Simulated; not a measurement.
# ZrB2 with a B vacancy: unfolded bands, part 2 of 3

How much of the parent's band structure survives the defect in ZrB2 with a B vacancy?

DFT, PBE, plane-wave PAW, default files, scalar-relativistic.

So far. Step 2 (The host crystal): The DOS rests on a finite mesh, so a small value at the Fermi level is uncertain. At the Fermi level the DOS is 0.26 states/eV a cell, and on the broadened curves Zr 4d holds 73 % of the total there.

## 4. Unfolding onto the small cell

The supercell folds the bands of 8 small cells together. Projecting each state on the small cell's wave vectors undoes that and gives the initial-state part of what angle-resolved photoemission maps, without matrix elements.

input.yaml

```yaml
crystal:
  lattice:
    - [-4.755, 2.74530053, 3.533]
    - [-4.755, 2.74530053, -3.533]
    - [-3.17, -5.49060106, 3.533]
  atoms:
    - { symbol: Zr, position: [0.8739404817, 0.6239404817, 0.75] }
    - { symbol: Zr, position: [0.3739404817, 0.1239404817, 0.75] }
    - { symbol: Zr, position: [0.2539846111, 0.7467420611, 0.4998257776] }
    - { symbol: Zr, position: [0.7469162835, 0.2538103887, 0.4998257776] }
    - { symbol: Zr, position: [0.6237233916, 0.8783786414, 0.25] }
    - { symbol: Zr, position: [0.1283786414, 0.3737233916, 0.25] }
    - { symbol: Zr, position: [0.5038103887, 0.4969162835, 0.0001742224] }
    - { symbol: Zr, position: [-0.0032579389, 0.0039846111, 0.0001742224] }
    - { symbol: B, position: [0.1644162556, 0.1653248109, 0.5009085553] }
    - { symbol: B, position: [0.6696293073, 0.6688380407, 0.4992087334] }
    - { symbol: B, position: [0.0421029824, 0.7921029824, 0.25] }
    - { symbol: B, position: [0.9188380407, 0.4196293073, 0.0007912666] }
    - { symbol: B, position: [0.4153248109, 0.9144162556, -0.0009085553] }
    - { symbol: B, position: [0.7911798356, 0.0397183224, 0.7485384868] }
    - { symbol: B, position: [0.2897183224, 0.5411798356, 0.7514615132] }
    - { symbol: B, position: [0.3190649121, 0.3351682646, 0.5161033526] }
    - { symbol: B, position: [0.8355550223, 0.8348302339, 0.4992752117] }
    - { symbol: B, position: [0.720727473, 0.470727473, 0.25] }
    - { symbol: B, position: [0.208536067, 0.958536067, 0.25] }
    - { symbol: B, position: [0.0848302339, 0.5855550223, 0.0007247883] }
    - { symbol: B, position: [0.5851682646, 0.0690649121, -0.0161033526] }
    - { symbol: B, position: [0.9563606183, 0.2054448467, 0.7490842284] }
    - { symbol: B, position: [0.4554448467, 0.7063606183, 0.7509157716] }
kpoints:
  mp_grid: { grid: [6, 6, 6] }
scf:
  occupations: { method: fermi_dirac, width: 0.05 }
  n_extra_bands: 24
hamiltonian:
  xc: pbe
  pseudopotentials: { kind: paw }
output:
  forces: true
  stress: true
  dos:
    projected:
      site_lists:
        Zr: [0, 1, 2, 3, 4, 5, 6, 7]
        B: [8, 9, 10, 11, 12, 13, 14, 15, 16, 17, 18, 19, 20, 21, 22]
    de: 0.05
    e_range: [-30, 12]
    method: { smearing: { sigma: 0.1, scheme: gaussian } }
  eigenstates:
    kpoints:
      - [0.0, 0.0, 0.0]
      - [-0.0625, -0.0625, -0.125]
      - [-0.125, -0.125, -0.25]
      - [-0.1875, -0.1875, -0.375]
      - [-0.25, -0.25, -0.5]
      - [-0.3125, -0.3125, 0.375]
      # [... 32 more points ...]
      - [0.375, 0.375, 0.250001]
      - [0.5, -0.5, 0.166668]
    e_range: [-9.0, 4.0]
    unfold: { supercell_matrix: [[-1, 1, 1], [-1, 1, -1], [-2, -2, 1]] }
```

The run is started by

```bash
dft run input.yaml --threads 2 --pin off --max-ram 6144MiB --backend cpu --events-out ev --progress --plain --runs-dir out
```

Numbers of over 12 decimals in the logs are rounded to 6 here.

What it wrote:

```text
[...]
Crystal: 23 atoms, lattice volume = 245.970 Å³
Basis set: ecut = 420 eV, 4793 PW (Γ), exchange–correlation on 90×90×100 points (8 copies of the dense FFT grid, shifted against one another)
Bands: 95, of which v1, the nominal top of the filled ones, is band 71 counted from 1 (70 counted from 0)
Symmetry: 4 space group operations
[...]
k-points: 46 of 216 (time reversal used)
[...]
SCF iter   1: F=—  HF=-35830.398283 eV  |F-HF|=—  |Δ(HF+E_count)|=         —  Δρ=3.27e-3  dr2=3.82e-2  ethr=1.77e-3  ⟨swp⟩=4.6  Hψ=16373  notcnv=0  defer=412
[...]
SCF iter   7: F=-35830.386053 eV  HF=-35830.386053 eV  |F-HF|=2.32e-9  |Δ(HF+E_count)|=   1.44e-8  Δρ=1.61e-6  dr2=9.21e-9  ethr=7.09e-11  ⟨swp⟩=12.3  Hψ=18349  notcnv=0
SCF 1 converged in 7 iterations: F = -35830.386053 eV  dr2 = 9.21e-9
[...]
NSCF: frozen V_eff on 40 k-points
SCF converged after 7 iterations
Free energy (F): -35830.386053 eV
[...]
Internal energy: -35830.345310 eV  (E = F + TS)
E sigma→0 (E₀):  -35830.365682 eV
Entropy (-TS):   -0.040743 eV (-1.771 meV/atom)
Fermi energy:    14.921433 eV
[...]
--- Forces (eV/Å), atoms counted from 1 ---
  atom   1  Zr    -0.00623179     0.00359792     0.00000000
  atom   2  Zr    -0.00623179     0.00359792     0.00000000
  atom   3  Zr     0.00847117     0.00418592     0.00766394
  atom   4  Zr     0.00847117     0.00418592    -0.00766394
  atom   5  Zr    -0.00430452     0.00248522    -0.00258888
  atom   6  Zr    -0.00430452     0.00248522     0.00258888
  atom   7  Zr     0.00061047    -0.00942921     0.00766394
  atom   8  Zr     0.00061047    -0.00942921    -0.00766394
  atom   9  B     -0.00005278     0.00934565    -0.00000000
  atom  10  B      0.00443663    -0.00630683    -0.00000000
  atom  11  B     -0.00211453     0.00122082    -0.00000000
  atom  12  B      0.00768019    -0.00068881    -0.00000000
  atom  13  B     -0.00811996    -0.00462712    -0.00000000
  atom  14  B     -0.00324044     0.01251384    -0.00000000
  atom  15  B     -0.01245752    -0.00345061    -0.00000000
  atom  16  B      0.00864596    -0.00154048     0.00000000
  atom  17  B     -0.00139983    -0.00080380     0.00000000
  atom  18  B     -0.00051901     0.00029965    -0.00000000
  atom  19  B     -0.00825460     0.00476580     0.00000000
  atom  20  B     -0.00000380     0.00161419     0.00000000
  atom  21  B      0.00565707    -0.00671738     0.00000000
  atom  22  B      0.00231856    -0.01058743     0.00000000
  atom  23  B      0.01032827     0.00328578     0.00000000
  max |Σ_I F_I| component: 5.11e-6 eV/Å
--- Stress (GPa, compression-positive) ---
        4.227943      -0.241717       0.000000
       -0.241717       3.948832      -0.000000
        0.000000      -0.000000      -3.253126
  P = ⅓ Tr σ = 1.6412 GPa (16.412 kbar)
--- Band table (eV; the first three rows and the last of 46) ---
  k-point 0: bands = [... 67 lower, 13.9038, 14.1583, 14.2862, 14.8096, 15.7623, 15.8457, 16.1699, 16.6415, ... 20 higher]
  k-point 1: bands = [... 67 lower, 13.7668, 13.8691, 14.3964, 14.9388, 15.2742, 16.0399, 16.6522, 16.7605, ... 20 higher]
  k-point 2: bands = [... 67 lower, 13.7921, 13.8018, 14.5862, 14.6055, 15.1421, 15.9356, 17.0085, 17.0596, ... 20 higher]
  k-point 45: bands = [... 67 lower, 14.3805, 14.4848, 15.3846, 15.5389, 16.1422, 16.1484, 16.1533, 16.2522, ... 20 higher]
```

The job ended after 2.6 min (2 threads of Arm Neoverse V1, shared host; peak memory 1.3 GiB).

Numbers from this step:

| Property | Result |
| --- | --- |
| pressure | 1.641 GPa |
| share of occupied states in no projected shell | 0.0021 of the occupied states in the window |
| DOS at the Fermi level | 4.913 states/eV/cell |

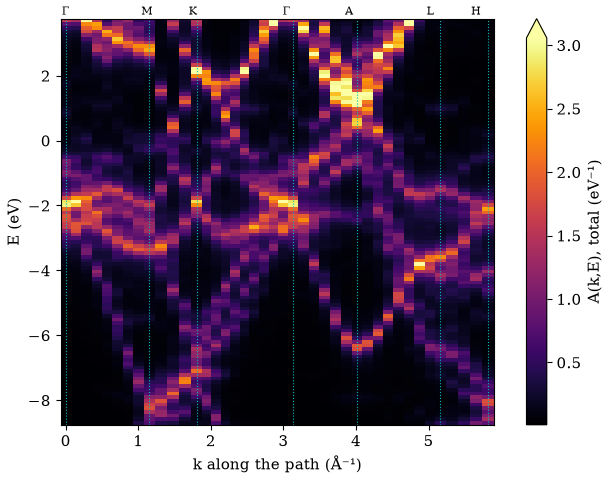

A(k,E), total over k along the path and E. Zero: Fermi level.

Peaks of A(k,E) at the labelled points: for each region the eleven nearest the zero at most, each over 6 % of that point's highest, and the highest may be left out; weight and spread sum the levels within three half widths or 0.3 eV, so near peaks share levels. Peaks of the spectral function, the first 40 of 56 rows:

```
point  weight on  E (eV)  A (1/eV)  weight near the peak  rms spread of levels (eV)
    Γ      total   -2.38     1.943                 2.199                      0.288
    Γ      total   -1.94     3.069                 2.166                      0.205
    Γ      total   -1.02      1.13                 0.844                      0.181
    Γ      total   -0.66      1.05                 0.844                      0.181
    Γ      total    0.84     0.262                 0.124                      0.161
    Γ      total    1.74     0.197                 0.072                      0.012
    M      total    -8.6     0.854                 1.159                      0.187
    M      total   -8.22     1.827                 1.499                      0.223
    M      total   -5.48     0.238                 0.095                      0.016
    M      total   -3.38     1.773                 0.931                      0.068
    M      total   -2.76     1.364                 0.891                      0.148
    M      total   -2.54     1.299                 0.911                      0.159
    M      total   -1.98     1.613                  0.87                       0.13
    M      total   -0.26     0.488                 0.319                      0.186
    M      total    0.12     0.289                 0.319                      0.186
    M      total    2.84     2.574                  1.58                      0.121
    K      total    -7.7     1.076                   0.5                      0.062
    K      total    -7.1     2.036                  1.19                      0.201
    K      total   -6.62      1.22                 0.795                      0.117
    K      total   -6.44     1.379                 0.795                      0.117
    K      total    -5.9     1.016                 0.404                          0
    K      total   -5.38     0.313                 0.087                          0
    K      total    -1.9     2.856                 1.766                      0.172
    K      total   -0.34     0.272                 0.097                      0.009
    K      total    1.02     0.268                 0.082                          0
    K      total    2.12     3.516                 1.895                      0.061
    K      total    3.66      1.58                 0.894                      0.121
    A      total   -6.36     2.092                 0.991                      0.025
    A      total   -2.44     0.589                 0.365                      0.128
    A      total   -0.62     1.208                 0.637                      0.077
    A      total    0.58     2.795                 1.453                      0.077
    A      total    1.24     6.536                  3.22                      0.067
    A      total       2     1.417                 0.557                      0.101
    A      total     2.7     1.413                 0.721                       0.13
    L      total   -6.64     0.748                 0.656                      0.139
    L      total    -6.4     1.029                 0.656                      0.139
    L      total   -5.92     0.295                 0.075                          0
    L      total    -5.3      0.23                 0.062                      0.047
    L      total   -4.82      0.36                 0.114                      0.049
    L      total   -4.16     1.361                 0.617                      0.052
```

The DOS has structure finer than the step of the table below, so its rows give means over 2.5 eV, whole bins alone (the curve runs from -28.5 to 4.47 eV). Peaks (eV: height): total -26.32: 60.6, -2.83: 18.0; B 2p -26.52: 2.43, -9.43: 2.03, -4.22: 6.97, -2.83: 11.2; Zr 4d -2.83: 5.63, -1.82: 6.09, 3.67: 9.22, 4.17: 10.1; B 2s -10.12: 2.99, -9.72: 3.40, -9.43: 3.20, -8.93: 2.42; Zr 5s -11.53: 0.564, -11.22: 0.750, -10.62: 0.614, -10.22: 0.550.

* holds the states left over by the projection beside any projected weight of its own. DOS against E, zero at the Fermi level; means over each step; values in states/eV/cell:

```
E (eV)  total    B 2p   Zr 4d     B 2s   Zr 5s   Zr 5p*  Zr 4p
 -25.0   8.28   0.104  0.0309  0.00810  0.0150        0   8.12
 -22.5      0       0       0        0       0        0      0
 -20.0      0       0       0        0       0        0      0
 -17.5      0       0       0        0       0        0      0
 -15.0      0       0       0        0       0        0      0
 -12.5  0.382  0.0323  0.0135    0.186   0.142  0.00850      0
 -10.0   4.55    1.09   0.722     2.13   0.411    0.189      0
  -7.5   3.70    1.67   0.679     1.14   0.103    0.105      0
  -5.0   6.44    4.10    1.27    0.604   0.329    0.139      0
  -2.5   12.4    6.84    4.75    0.232   0.234    0.319      0
   0.0   5.18    1.66    3.26   0.0905  0.0795   0.0936      0
   2.5   8.84    1.91    6.33    0.267  0.0820    0.251      0
```

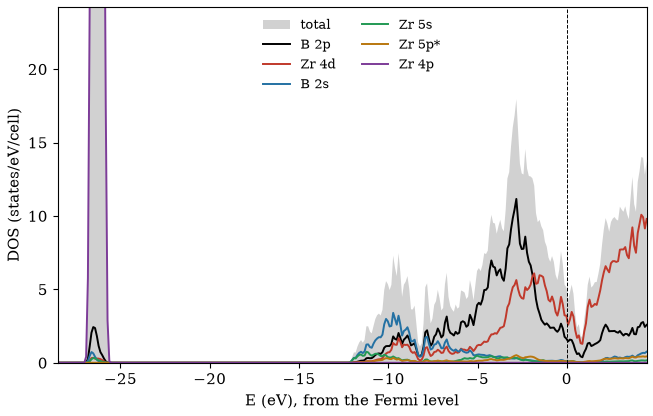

DOS, plotted against E. The peaks of deep states run off the scale.

Simulated valence spectra by photon energy, shown to 13 eV, since a deeper line would dwarf them at some energies; the 100 % can be that line's tail at the edge; this run's widths, added to any smearing of the DOS itself: Gaussian 0.2 eV, Lorentzian 0.2 eV plus 0.05 an eV of depth. Table of intensity by binding energy, zero at the Fermi level; values in % of the maximum within 13 eV:

```
binding energy (eV)  21.2 eV  40.8 eV  1253.6 eV  1486.7 eV  5414.7 eV
                  0     31.1     28.4       36.0       36.1       37.9
                  2     96.6     91.7       97.0       97.1       98.6
                  4     53.9     57.9       44.1       44.7       58.7
                  6     23.6     28.8       22.7       23.3       35.3
                  8     17.1     23.3       20.4       21.0       33.1
                 10     18.0     28.9       27.3       28.3       52.8
                 12        -     5.28       7.98       8.87       26.4
```

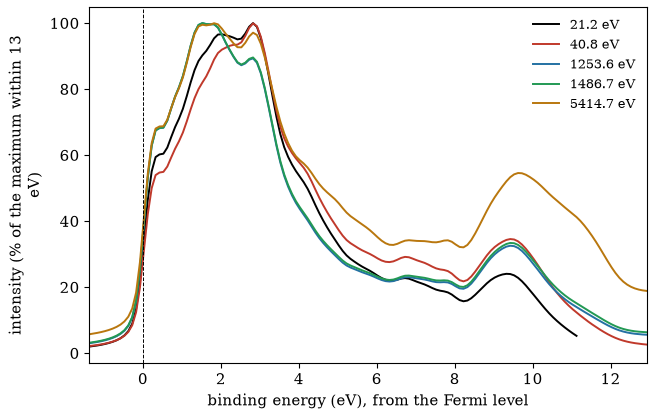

Intensity against binding energy.

Maxima picked by a test of local sharpness, so broad peaks and shoulders can be missing; peaks within 0.45 eV of a curve's cut are left out. Valence peaks, by row:

```
photon energy (eV)  binding energy (eV)  height (% of the maximum within 13 eV)  main shell  its share (%)
              21.2                 9.35                                   24.03       Zr 4d           58.2
              21.2                  6.7                                   22.72       Zr 4d          50.37
              21.2                 2.85                                     100       Zr 4d          64.14
              21.2                    2                                   96.66       Zr 4d          74.01
              40.8                 26.3                                   263.7       Zr 4p          98.35
              40.8                 9.45                                   34.56        B 2s          44.21
              40.8                 6.75                                   29.17        B 2p          39.15
              40.8                 2.85                                     100       Zr 4d          52.53
              1254                 26.3                                    1135       Zr 4p          99.78
              1254                 9.45                                   32.54       Zr 4d          54.96
              1254                  6.8                                   23.03       Zr 4d          64.32
              1254                  2.8                                   89.37       Zr 4d          93.18
              1254                  1.8                                   99.69       Zr 4d             96
              1254                  1.5                                     100       Zr 4d          96.48
              1487                 26.3                                    1328       Zr 4p          99.81
              1487                 9.45                                    33.4       Zr 4d          53.32
              1487                  6.8                                    23.5       Zr 4d          62.74
              1487                  2.8                                   89.64       Zr 4d          92.49
              1487                  1.8                                   99.72       Zr 4d          95.56
              1487                  1.5                                     100       Zr 4d          96.06
              5415                 26.3                                    4317       Zr 4p          99.89
              5415                 9.65                                   54.59       Zr 4d          26.91
              5415                  7.8                                    34.2       Zr 4d          33.09
              5415                 2.85                                   97.16       Zr 4d          76.22
              5415                 1.85                                     100       Zr 4d          85.11
```

(Continued in part 3 of 3.)

[Logs are printed without paths, hosts, clocks, repeated set-up lines and the standing remarks that a program may print on its own settings, such as how far it seeks lower states.]

[Hosts, paths, dates, database ids (printed as entryN), source tags and the programs' standing remarks are cut or masked in the printed files.]

[Maps of the electrostatic potential energy from the program leave out the sawtooth potential of an applied field or a dipole correction, so their vacuum need not be flat; work functions include it.]
